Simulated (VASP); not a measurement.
# How the atoms sit in EuAl₂Ga₂

EuAl₂Ga₂ (space group I4/mmm, No. 139), a = 4.259 Å and c = 10.933 Å. This is the relaxed structure, by PBEsol+U in VASP.

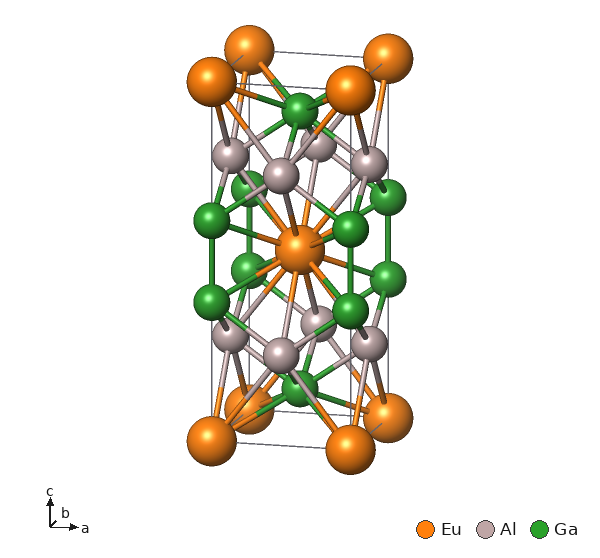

An atom on a face belongs half to this cell, one on an edge a quarter and one at a corner an eighth, since the neighbouring cells share it. That gives:

| element | place | drawn | share of each | atoms |
| --- | --- | --- | --- | --- |
| Eu | at a corner | 8 | 1/8 | 1 |
| Eu | inside | 1 | 1 | 1 |
| Al | on a face | 8 | 1/2 | 4 |
| Ga | on an edge | 8 | 1/4 | 2 |
| Ga | inside | 2 | 1 | 2 |

So the cell holds 2 Eu, 4 Al and 4 Ga, which is two formula units of EuAl₂Ga₂.

Its volume is 198.32 Å³ and the atoms in it weigh 690.75 u, so the density is 690.75 × 1.6605 / 198.32 = 5.78 g/cm³.

The run (VASP, cell relaxation, PBEsol+U, spin-polarised, EuAl2Ga2, 5 atoms, k-mesh 6×6×6, cutoff 450 eV) took 2.5 min on 8 MPI ranks of Intel Xeon Platinum 8488C (Sapphire Rapids), shared host.
